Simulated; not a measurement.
# What TiAl (Pm-3m) distorts into, part 2 of 2

Which phase does TiAl (Pm-3m) fall into along its unstable mode, and how much energy does it gain?

DFT PBEsol, scalar-relativistic, plane waves, PAW; PAW set soft_1.

So far, highest frequency on the path or at a solved wavevector (cm⁻¹): step 2 (phonons on a q mesh) 346. Also lowest frequency on the path (cm⁻¹): step 2 -123.

The database entry behind the starting cell lists a temperature of 1381 K, so it need not match the best structure at ambient conditions.

## (6) Relaxation from the frozen mode

Starting from the lowest point found, all atoms and the cell are let go, so that strain and other modes of the same symmetry can join in.

The input, input.yaml:

```yaml
crystal:
  lattice:
    - [-3.1556724881, 0.0, 0.0]
    - [0.0, -3.1556724881, -3.1556724881]
    - [0.0, -3.1556724881, 3.1556724881]
  atoms:
    - { symbol: Ti, position: [0.5, 0.0209716784, 0.4555825987] }
    - { symbol: Ti, position: [0.5, 0.4790283216, 0.0444174013] }
    - { symbol: Al, position: [0.0, 0.9789527301, -0.044577502] }
    - { symbol: Al, position: [0.0, 0.5210472699, 0.544577502] }
kpoints:
  mp_grid: { grid: [14, 10, 10] }
hamiltonian:
  xc: pbesol
  pseudopotentials: { kind: paw, paw: { folder: soft_1 }, xc_functional: pbe }
scf:
  occupations: { method: methfessel_paxton, width: 0.2 }
output:
  forces: true
  stress: true
  eigenvalues: true
relax:
  adjacent_minimum: "off"
  f_tol: 0.002
  max_steps: 120
  cell: { stress_tol: 0.03 }
```

The run is started by

```sh
dft run input.yaml --threads 4 --pin off --max-ram 10240MiB --backend cpu --events-out ev --progress --plain --runs-dir out
```

Numbers of over 12 decimals in the logs are rounded to 6 here.

Log:

```text
[...]
Crystal: 4 atoms, lattice volume = 62.850 Å³
Basis set: ecut = 420 eV, 1243 PW (Γ), exchange–correlation on 48×60×60 points (8 copies of the dense FFT grid, shifted against one another)
Bands: 19, of which v1, the nominal top of the filled ones, is band 15 counted from 1 (14 counted from 0)
Symmetry: 4 space group operations
[...]
k-points: 416 of 1400
[...]
SCF iter   1: F=—  HF=-5998.490569 eV  |F-HF|=—  |Δ(HF+E_count)|=         —  Δρ=4.37e-2  dr2=1.17e0  ethr=3.10e-3  ⟨swp⟩=5.3  Hψ=33074  notcnv=0
[...]
SCF iter   8: F=-5998.030643 eV  HF=-5998.030643 eV  |F-HF|=1.49e-9  |Δ(HF+E_count)|=   2.43e-8  S|Δr|=    0.00e0  Δρ=2.51e-6  dr2=2.39e-9  ethr=3.33e-10  ⟨swp⟩=4.6  Hψ=27035  notcnv=0
[...]
SCF 1 converged in 8 iterations: F = -5998.030643 eV  dr2 = 2.39e-9
[...]
relax step   1: F+E_penalty+E_count = -5998.03064261 eV  Δ(F+E_penalty+E_count) = +0.000e0 eV  max|allowed force component| = 2.664e-1 eV/Å  Δτ_max = 0.0000 Å  P = +0.907 GPa  Ω = 62.850 Å³  (8 SCF iters, dr2 threshold 1.00e-7 eV, accepted)
Crystal: 4 atoms, lattice volume = 62.929 Å³
Basis set: ecut = 420 eV, 1211 PW (Γ), exchange–correlation on 48×60×60 points (8 copies of the dense FFT grid, shifted against one another)
[...]
iter 1 solved again at ethr=2.31e-4 eV; its pass at ethr=3.10e-3 eV (dr2=6.92e-2 eV) is discarded
[...]
SCF iter   6: F=-5998.185672 eV  HF=-5998.185672 eV  |F-HF|=3.77e-8  |Δ(HF+E_count)|=   6.40e-7  S|Δr|=    0.00e0  Δρ=1.04e-5  dr2=7.11e-8  ethr=1.33e-9  ⟨swp⟩=6.4  Hψ=39415  notcnv=0
SCF 2 converged in 6 iterations: F = -5998.185672 eV  dr2 = 7.11e-8
relax step   2: F+E_penalty+E_count = -5998.18567194 eV  Δ(F+E_penalty+E_count) = -1.550e-1 eV  max|allowed force component| = 2.317e-1 eV/Å  Δτ_max = 0.0417 Å  P = +0.224 GPa  Ω = 62.929 Å³  energy of the carried Pulay correction = -1.425e-5 eV  (6 SCF iters, dr2 threshold 4.00e-7 eV, accepted)
Crystal: 4 atoms, lattice volume = 62.294 Å³
Basis set: ecut = 420 eV, 1201 PW (Γ), exchange–correlation on 48×60×60 points (8 copies of the dense FFT grid, shifted against one another)
[...]
SCF iter   6: F=-5998.317307 eV  HF=-5998.317307 eV  |F-HF|=7.13e-8  |Δ(HF+E_count)|=   4.75e-7  S|Δr|=    0.00e0  Δρ=1.76e-5  dr2=1.49e-7  ethr=1.33e-9  ⟨swp⟩=7.2  Hψ=41002  notcnv=0
SCF 3 converged in 6 iterations: F = -5998.317307 eV  dr2 = 1.49e-7
relax step   3: F+E_penalty+E_count = -5998.31730699 eV  Δ(F+E_penalty+E_count) = -1.316e-1 eV  max|allowed force component| = 3.116e-1 eV/Å  Δτ_max = 0.1072 Å  P = +1.462 GPa  Ω = 62.294 Å³  energy of the carried Pulay correction = +1.007e-4 eV  (6 SCF iters, dr2 threshold 4.00e-7 eV, accepted)
[... from here on, the SCF cycles and remarks between the steps are left out ...]
relax step   4: F+E_penalty+E_count = -5998.20188549 eV  Δ(F+E_penalty+E_count) = +1.154e-1 eV  max|allowed force component| = 8.127e-1 eV/Å  Δτ_max = 0.1937 Å  P = -0.426 GPa  Ω = 63.603 Å³  energy of the carried Pulay correction = -1.350e-4 eV  (6 SCF iters, dr2 threshold 4.00e-7 eV, rejected (line search))
relax step   5: F+E_penalty+E_count = -5998.36180917 eV  Δ(F+E_penalty+E_count) = -4.450e-2 eV  max|allowed force component| = 1.093e-1 eV/Å  Δτ_max = 0.0601 Å  P = -0.891 GPa  Ω = 63.496 Å³  energy of the carried Pulay correction = -1.159e-4 eV  (10 SCF iters, accepted)
relax step   6: F+E_penalty+E_count = -5998.37294083 eV  Δ(F+E_penalty+E_count) = -1.113e-2 eV  max|allowed force component| = 2.766e-2 eV/Å  Δτ_max = 0.0359 Å  P = +0.458 GPa  Ω = 62.793 Å³  energy of the carried Pulay correction = +1.028e-5 eV  (5 SCF iters, dr2 threshold 4.00e-7 eV, accepted)
relax step   7: F+E_penalty+E_count = -5998.37346810 eV  Δ(F+E_penalty+E_count) = -5.273e-4 eV  max|allowed force component| = 5.493e-3 eV/Å  Δτ_max = 0.0047 Å  P = -0.049 GPa  Ω = 63.062 Å³  energy of the carried Pulay correction = -3.806e-5 eV  (5 SCF iters, dr2 threshold 4.00e-7 eV, accepted)
relax step   8: F+E_penalty+E_count = -5998.37355704 eV  Δ(F+E_penalty+E_count) = -8.894e-5 eV  max|allowed force component| = 1.399e-3 eV/Å  Δτ_max = 0.0010 Å  P = -0.009 GPa  Ω = 63.042 Å³  energy of the carried Pulay correction = -3.451e-5 eV  (4 SCF iters, dr2 threshold 1.28e-7 eV, accepted)
relax step   9: F+E_penalty+E_count = -5998.37456736 eV  Δ(F+E_penalty+E_count) = -1.010e-3 eV  max|allowed force component| = 1.556e-3 eV/Å  Δτ_max = 0.0000 Å  P = +0.026 GPa  Ω = 63.042 Å³  stress off target by 7.66e-2 GPa  SCF on the basis re-selected at this cell (its energy is not comparable with the rows above)  (6 SCF iters)
relax step  10: F+E_penalty+E_count = -5998.37457283 eV  Δ(F+E_penalty+E_count) = -5.472e-6 eV  max|allowed force component| = 6.075e-4 eV/Å  Δτ_max = 0.0003 Å  P = -0.000 GPa  Ω = 63.056 Å³  energy of the carried Pulay correction = -2.542e-6 eV  (4 SCF iters, dr2 threshold 1.47e-8 eV, accepted)
[...]
SCF iter   5: F=-5998.374575 eV  HF=-5998.374575 eV  |F-HF|=1.27e-11  |Δ(HF+E_count)|=  1.36e-11  S|Δr|=    0.00e0  Δρ=1.76e-7  dr2=9.55e-12  ethr=1.00e-12  ⟨swp⟩=3.5  Hψ=30606  notcnv=0
SCF 11 converged in 5 iterations: F = -5998.374575 eV  dr2 = 9.55e-12
relax step  11: F+E_penalty+E_count = -5998.37457516 eV  Δ(F+E_penalty+E_count) = -2.334e-6 eV  max|allowed force component| = 5.879e-4 eV/Å  Δτ_max = 0.0000 Å  P = -0.000 GPa  Ω = 63.056 Å³  stress off target by 2.36e-3 GPa  SCF on the basis re-selected at this cell (its energy is not comparable with the rows above)  (5 SCF iters)
[...]
SCF converged after 5 iterations
[...]
Free energy (F): -5998.374575 eV
[...]
Internal energy: -5998.374932 eV  (E = F + TS)
E sigma→0 (E₀):  -5998.374664 eV
Entropy (-TS):   0.000357 eV (0.089 meV/atom)
Fermi energy:    11.251842 eV
[...]
--- Forces (eV/Å), atoms counted from 1 ---
  atom   1  Ti     0.00000000     0.00027337    -0.00058786
  atom   2  Ti     0.00000000    -0.00027337     0.00058786
  atom   3  Al     0.00000000    -0.00030154     0.00055112
  atom   4  Al     0.00000000     0.00030154    -0.00055112
  max |Σ_I F_I| component: 0.00e0 eV/Å
--- Stress (GPa, compression-positive) ---
       -0.000495       0.000000       0.000000
        0.000000      -0.000125       0.002269
        0.000000       0.002269       0.000288
  P = ⅓ Tr σ = -0.0001 GPa (-0.001 kbar)
--- Band table (eV; the first three rows and the last of 416) ---
  k-point 0: bands = [... 11 lower, 8.6626, 9.8721, 10.2987, 10.6873, 11.9446, 12.6877, 13.0789, 13.2884]
  k-point 1: bands = [... 11 lower, 8.6397, 10.0795, 10.2804, 10.6839, 12.0104, 12.5765, 13.0859, 13.2902]
  k-point 2: bands = [... 11 lower, 8.5820, 10.2050, 10.4254, 10.6761, 12.1859, 12.2960, 13.1047, 13.2969]
  k-point 415: bands = [... 11 lower, 8.8612, 9.7483, 9.7484, 10.9082, 10.9083, 12.0213, 12.0216, 12.7693]
--- Relaxed structure (9 steps of the walk, 8 accepted, 2 SCFs on fresh bases) ---
  F+E_penalty+E_count = -5998.37457516 eV   max|allowed force component| = 5.879e-4 eV/Å   (the final SCF, on the basis selected at the relaxed cell)
  cell:  # Å, volume = 63.0559 Å³
    - [-2.837479, 0.0, 0.0]
    - [0.0, -3.239264, -3.239231]
    - [0.0, -3.430211, 3.430178]
  atoms:
    - { symbol: Ti, position: [0.5, -9.026734132028258e-6, 0.409813] }
    - { symbol: Ti, position: [0.5, 0.500009, 0.090187] }
    - { symbol: Al, position: [0.0, 1.000010, -0.088813] }
    - { symbol: Al, position: [0.0, 0.499990, 0.588813] }
```

The job ended after 90 s (4 threads of Arm Neoverse V1, shared host; peak memory 0.71 GiB).

Step by step:

```
step  energy less that of the first step (eV)  largest force component (eV/Å)  pressure (GPa)  volume (Å³)
   1                                   0.0000                          0.2664            0.91        62.85
   2                                  -0.1550                          0.2317            0.22        62.93
   3                                  -0.2867                          0.3116            1.46        62.29
   4                                  -0.1712                          0.8127           -0.43        63.60
   5                                  -0.3312                          0.1093           -0.89        63.50
   6                                  -0.3423                          0.0277            0.46        62.79
   7                                  -0.3428                          0.0055           -0.05        63.06
   8                                  -0.3429                          0.0014           -0.01        63.04
  9*                                  -0.3439                          0.0016            0.03        63.04
  10                                  -0.3439                          0.0006            0.00        63.06
 11*                                  -0.3439                          0.0006            0.00        63.06
```

Relaxation steps marked * repeat the geometry before them on a plane-wave basis chosen anew for their cell, so energy and pressure can jump there. Relaxation step 4 was tried and not accepted.

The run keeps the 4 symmetry operations that it works with, so distortions that break them were not tested.

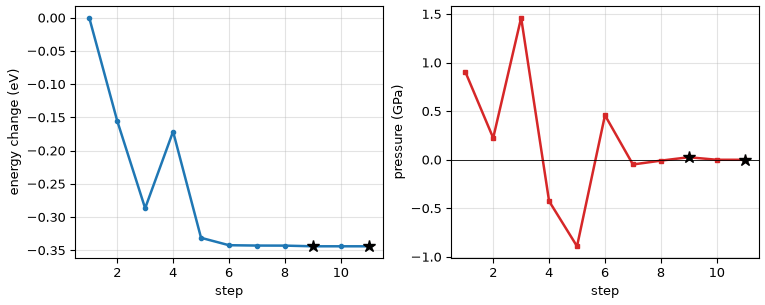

Energy and pressure along the relaxation. Stars mark steps on a basis chosen anew.

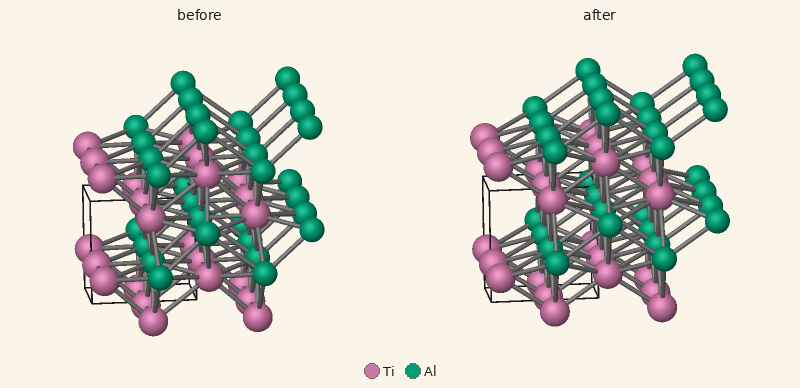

Before and after, at one scale.

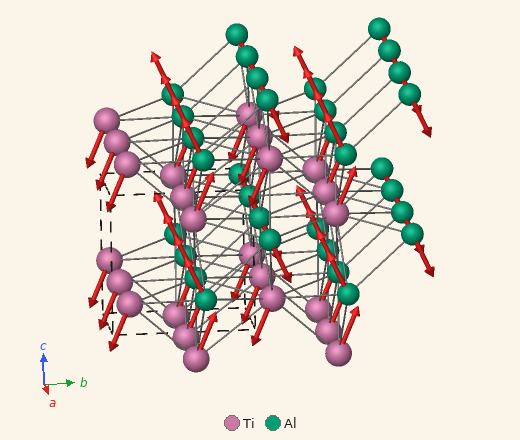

Displacements in the relaxation, exaggerated, measured against the changing cell; the longest in the cell stands for 0.24 Å. 3×2×2 cells are drawn. Some periodic images of atoms are drawn too.

```csv
cell as run,before,after,change
a (Å),3.156,2.837,-10.1 %
b (Å),4.463,4.581,+2.6 %
c (Å),4.463,4.851,+8.7 %
volume (Å³/atom),15.71,15.76,+0.3 %
```

The atoms that moved most (Å, as changes of fractional coordinates times the final cell):

| atom | dx | dy | dz | length |
| --- | --- | --- | --- | --- |
| Ti1 | 0.000 | 0.225 | -0.089 | 0.242 |
| Ti2 | 0.000 | -0.225 | 0.089 | 0.242 |
| Al3 | 0.000 | 0.084 | -0.220 | 0.235 |
| Al4 | 0.000 | -0.084 | 0.220 | 0.235 |

Final coordinates:

```cif
data_structure
_symmetry_space_group_name_H-M 'P 1'
_symmetry_Int_Tables_number 1
_cell_length_a 2.8375
_cell_length_b 4.5810
_cell_length_c 4.8510
_cell_angle_alpha 89.999
_cell_angle_beta 90.000
_cell_angle_gamma 90.000
_cell_volume 63.06
loop_
_atom_site_label
_atom_site_type_symbol
_atom_site_fract_x
_atom_site_fract_y
_atom_site_fract_z
_atom_site_occupancy
Ti1 Ti 0.50000 0.99999 0.40981 1
Ti2 Ti 0.50000 0.50001 0.09019 1
Al3 Al 0.00000 0.00001 0.91119 1
Al4 Al 0.00000 0.49999 0.58881 1
```

Numbers from this step:

```yaml
pressure: -1.11e-4 GPa
volume_per_atom: 15.76 Å³
```

The distorted start has space group P2/m; the relaxation ends in Pmma.

## (7) The new phase in its own primitive cell

The relaxed structure is symmetrised, reduced to its primitive cell and relaxed tightly, as its phonons need.

input.yaml, the sections that differ from step 6:

```yaml
crystal:
  lattice:
    - [4.5809877203, 0.0, 0.0]
    - [0.0, 2.8374792579, 0.0]
    - [0.0, 0.0, 4.8510272001]
  atoms:
    - { symbol: Ti, position: [0.75, 0.5, 0.3401871385] }
    - { symbol: Ti, position: [0.25, 0.5, 0.6598128615] }
    - { symbol: Al, position: [0.75, 0.0, 0.8388129327] }
    - { symbol: Al, position: [0.25, 0.0, 0.1611870673] }
kpoints:
  mp_grid: { grid: [10, 14, 10] }
relax:
  adjacent_minimum: "off"
  f_tol: 0.001
  max_steps: 60
  cell: { stress_tol: 0.01 }
# hamiltonian, scf, output: as in step 6
```

Log:

```text
[...]
Crystal: 4 atoms, lattice volume = 63.056 Å³
Basis set: ecut = 420 eV, 1231 PW (Γ), exchange–correlation on 64×40×72 points (8 copies of the dense FFT grid, shifted against one another)
Bands: 19, of which v1, the nominal top of the filled ones, is band 15 counted from 1 (14 counted from 0)
Symmetry: 8 space group operations
[...]
k-points: 288 of 1400
[...]
--- Relaxed structure (1 steps of the walk, 1 accepted, 1 SCFs on fresh bases) ---
[...]
cell:  # Å, volume = 63.0559 Å³
    - [4.5809877203, 0.0, 0.0]
    - [0.0, 2.8374792579, 0.0]
    - [0.0, 0.0, 4.8510272001]
  atoms:
    - { symbol: Ti, position: [0.75, 0.500000, 0.3401871385] }
    - { symbol: Ti, position: [0.25, 0.500000, 0.659813] }
    - { symbol: Al, position: [0.75, 0.0, 0.8388129327] }
    - { symbol: Al, position: [0.25, 0.0, 0.161187] }
[key lines of the parts left out:]
SCF converged after 5 iterations
Free energy (F): -5998.374575 eV
Fermi energy:    11.251842 eV
P = ⅓ Tr σ = -0.0001 GPa (-0.001 kbar)
```

The job ended after 12 s (4 threads; peak memory 0.59 GiB).

Little changed from the start: no atom moved by 0.005 Å and no cell edge by 0.1 %.

This step gave:

```
pressure : -1.09e-4 GPa
```

The largest force component left is 0.61 meV/Å and the pressure is 0.000 GPa, within the tolerances set. The cell now holds 15.76 Å³/atom.

## (8) Modes of the new phase, k-mesh 10×14×10

A relaxed structure may still be a saddle point, so its zone-centre modes are computed. No field response is asked, since the mesh shows no gap.

Edit input.yaml of step 7 so:

```diff
@@ -18,9 +18,4 @@
 output:
-  forces: true
-  stress: true
   eigenvalues: true
-relax:
-  adjacent_minimum: "off"
-  f_tol: 0.001
-  max_steps: 60
-  cell: { stress_tol: 0.01 }
+phonons:
+  method: dfpt
```

Log:

```text
zone centre: on kpoints.mp_grid the ground state, and the responses unless they are solved on pairs of k-points, stand on 288 of the mesh's 1400 k-points, reduced under 4 symmetry operations, with k and −k counted as one. Each operation leaves every solved displacement unchanged or reverses it
[...]
Crystal: 4 atoms, lattice volume = 63.056 Å³
Basis set: ecut = 420 eV, 1231 PW (Γ), exchange–correlation on 64×40×72 points (8 copies of the dense FFT grid, shifted against one another)
Bands: 19, of which v1, the nominal top of the filled ones, is band 15 counted from 1 (14 counted from 0)
Symmetry: 8 space group operations
k-points: 288 of 1400 (irreducible under 4 space group operations, time reversal used)
[...]
SCF iter   1: F=—  HF=-5998.903034 eV  |F-HF|=—  |Δ(HF+E_count)|=         —  Δρ=4.34e-2  dr2=1.29e0  ethr=3.10e-3  ⟨swp⟩=5.1  Hψ=23150  notcnv=0
[...]
SCF iter   3: F=—  HF=-5998.391297 eV  |F-HF|=—  |Δ(HF+E_count)|=   1.74e-1  S|Δr|=    0.00e0  Δρ=6.17e-3  dr2=3.98e-2  ethr=1.52e-3  ⟨swp⟩=5.0  Hψ=35670  notcnv=0
automatic band count: the SCF goes on with 23 bands, as 19 were too few: they end inside the smearing window of the response
SCF iter   4: F=—  HF=-5998.374738 eV  |F-HF|=—  |Δ(HF+E_count)|=   1.66e-2  S|Δr|=    0.00e0  Δρ=1.04e-3  dr2=5.47e-4  ethr=1.33e-4  ⟨swp⟩=2.4  Hψ=10732  notcnv=0
[...]
SCF iter  10: F=-5998.374575 eV  HF=-5998.374575 eV  |F-HF|=1.82e-12  |Δ(HF+E_count)|=  1.46e-11  S|Δr|=    0.00e0  Δρ=8.89e-8  dr2=2.85e-12  ethr=1.00e-12  ⟨swp⟩=8.0  Hψ=27990  notcnv=0
SCF 1 converged in 10 iterations: F = -5998.374575 eV  dr2 = 2.85e-12
[...]
DFPT response loops at Γ: preconditioner auto → Kerker (q_TF=auto, 2.411 Å⁻¹) (partly filled bands, converged f_vac=0.000); β = 1.00, the filter's whole step (`scf.mixing.beta` (0.50) is not read by the response loops under this deck's `scf.mixing.preconditioner`; to damp them name `kerker` or `kerker_dos`, under which they read `scf.mixing.beta`, and type it under 1.00, their step now; both keys bind the ground state too); Broyden in place of MSR1
SCF converged after 10 iterations
[...]
Free energy (F): -5998.374575 eV
[...]
Internal energy: -5998.374932 eV  (E = F + TS)
E sigma→0 (E₀):  -5998.374664 eV
Entropy (-TS):   0.000357 eV (0.089 meV/atom)
Fermi energy:    11.251842 eV
[...]
--- Band table (eV; the first three rows and the last of 288) ---
  k-point 0: bands = [... 11 lower, 8.6626, 9.8721, 10.2987, 10.6873, 11.9446, 12.6877, 13.0789, 13.2884, ... 4 higher]
  k-point 1: bands = [... 11 lower, 8.6397, 10.0795, 10.2804, 10.6839, 12.0104, 12.5765, 13.0859, 13.2902, ... 4 higher]
  k-point 2: bands = [... 11 lower, 8.5820, 10.2050, 10.4254, 10.6761, 12.1859, 12.2960, 13.1047, 13.2969, ... 4 higher]
  k-point 287: bands = [... 11 lower, 8.8611, 9.7483, 9.7483, 10.9082, 10.9082, 12.0214, 12.0214, 12.7695, ... 4 higher]
--- Phonons (Γ-DFPT): 6 representative perturbations + reference, on 288 of 1400 k-points (Σ response iterations 18) ---
  k mesh reduced under 4 symmetry operations, with k and −k counted as one. Each operation leaves every solved displacement unchanged or reverses it
  ASR residual: 2.058e-5 → 0.000e0 eV/Å²; symmetrization residual: 7.318e-6 eV/Å²
  ASR residual per site (eV/Å²): 2.06e-5 2.06e-5 1.87e-5 1.87e-5
  Γ frequencies (cm⁻¹): 0.00 0.00 0.00 145.35 162.08 187.14 228.88 264.23 273.49 315.79 320.13 325.02
  non-analytic LO–TO correction: not included (Born effective charges unavailable; polar crystals: no LO–TO splitting at Γ)
```

The job ended after 68 s (4 threads; peak memory 1.5 GiB; 4.3 min of CPU time).

Numbers from this step:

```yaml
sum_rule_residual_before_enforcement: 2.06e-5 eV/Å²
point_group: mmm
highest_optical_mode_at_the_zone_centre_no_lo_to_term: 325.0 cm⁻¹
lowest_optical_zone_centre_mode: 145.3 cm⁻¹
```

Patterns of degenerate modes are one choice out of their space. The modes at Γ (shares of kinetic energy by element, %):

```
mode  frequency (cm⁻¹)  symmetry  Ti %  Al %
   1               0.0  acoustic    64    36
   2               0.0  acoustic    64    36
   3               0.0  acoustic    64    36
   4             145.3       B3g    97     3
   5             162.1        Ag    83    17
   6             187.1       B2g    71    29
   7             228.9       B3g     3    97
   8             264.2       B3u    36    64
   9             273.5       B2u    36    64
  10             315.8       B2g    29    71
  11             320.1        Ag    17    83
  12             325.0       B1u    36    64
```

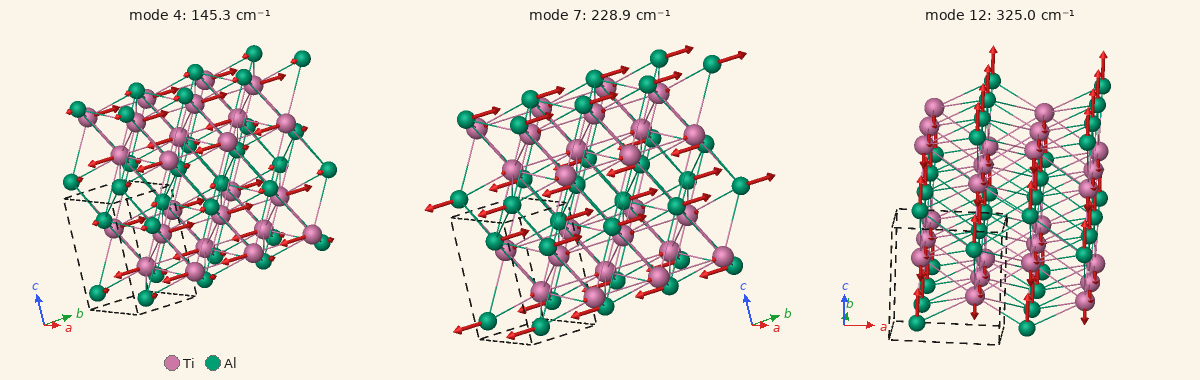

Displacement patterns of modes 4, 7 and 12 at Γ; arrows are exaggerated. 2×3×2 cells are drawn. Some periodic images of atoms are drawn too.

Before it was imposed, the acoustic sum rule was missed by 2.1e-5 eV/Å². Small misses are needed for a sound result but don't prove that mesh and cutoff are converged. The lowest optical mode is real, 145 cm⁻¹.

## (9) Results

| Quantity | Value |
| --- | --- |
| unstable mode of the parent | q = (0, -0.5, -0.5), 123i cm⁻¹ |
| depth at the lowest point sampled | 12.3 meV/atom |
| largest atomic shift at that point | 0.22 Å |
| space group reached (within 0.01 Å) | Pmma |
| energy gained over the parent (first relaxation, on the mesh of the frozen mode) | 99.3 meV/atom |
| volume per atom, phase reached | 15.8 Å³ |
| lowest optical zone-centre mode, phase reached | 145 cm⁻¹ |
| highest optical mode at the zone centre (no LO-TO term), phase reached | 325 cm⁻¹ |

**Reading.** Along this mode the structure falls into Pmma, 99.3 meV/atom below the parent. At the parent's cell the well is 12.31 meV/atom deep on the steps tried, with its lowest point at a shift of 0.22 Å. Relaxing atoms and cell changes the gain by +86.95 meV/atom against the lowest step (energies at zero smearing). Most of the total comes from this relaxation. The new phase has no imaginary mode at the zone centre of its cell; other wavevectors were not checked. Of the 4 patterns followed to their end from this parent, this one ends 41.3 meV/atom above the lowest, P4/mmm. Each path keeps the symmetry of its pattern, so a lower phase may lie along a pattern not tried. With no gap, or one that is small against the smearing, the frequencies hang on the k mesh and the smearing, most of all near Kohn anomalies. The phonon runs are without spin polarisation, although the cell has an odd electron count. The PAW files were made for PBE and serve the other functionals too.

[Logs are printed without paths, hosts, clocks, repeated set-up lines and the standing remarks that a program may print on its own settings, such as how far it seeks lower states.]

[Hosts, paths, dates, database ids (printed as entryN), source tags and the programs' standing remarks are cut or masked in the printed files.]
